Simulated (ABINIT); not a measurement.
# The band structure of SiC

Moissanite 3C (SiC), cubic, space group F4̄3m (No. 216), a = 4.358 Å. The plot shows bands computed with PBE in ABINIT (a plane-wave cutoff of 1007 eV). Dots are the computed points. Zero is the top of the valence band.

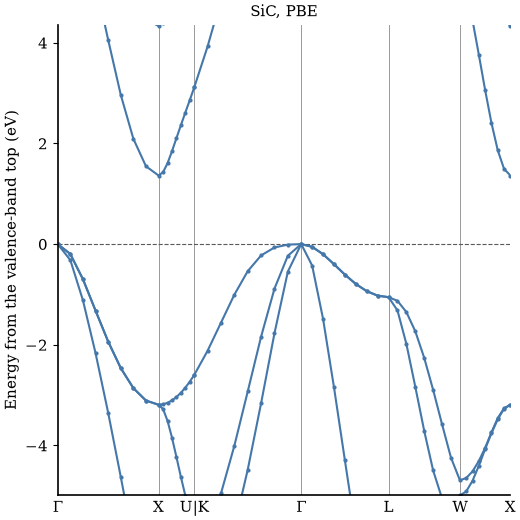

## Read from the plot

1. Where on the path does the valence band peak?
2. Where is the bottom of the conduction band?
3. Is the gap on this path direct, and how large is it?

## Answers

1. At Γ.
2. At X.
3. Indirect, 1.36 eV; the smallest vertical gap is 4.55 eV.

PBE as a rule gives too small a gap, so the measured one is probably larger.

Wall times in the study that this comes from, which may hold more runs than are used here (ABINIT, PBE, SiC, 2 atoms, cutoff 37 Ha), all on 4 MPI ranks of Arm Neoverse V2, shared host:

| run | k-mesh | wall time |
| --- | --- | --- |
| SCF | 8×8×8 | 3.4 s |
| bands | – | 3 s |

Each time is that of one step. Some steps read the files of earlier runs, which need not all be listed here.
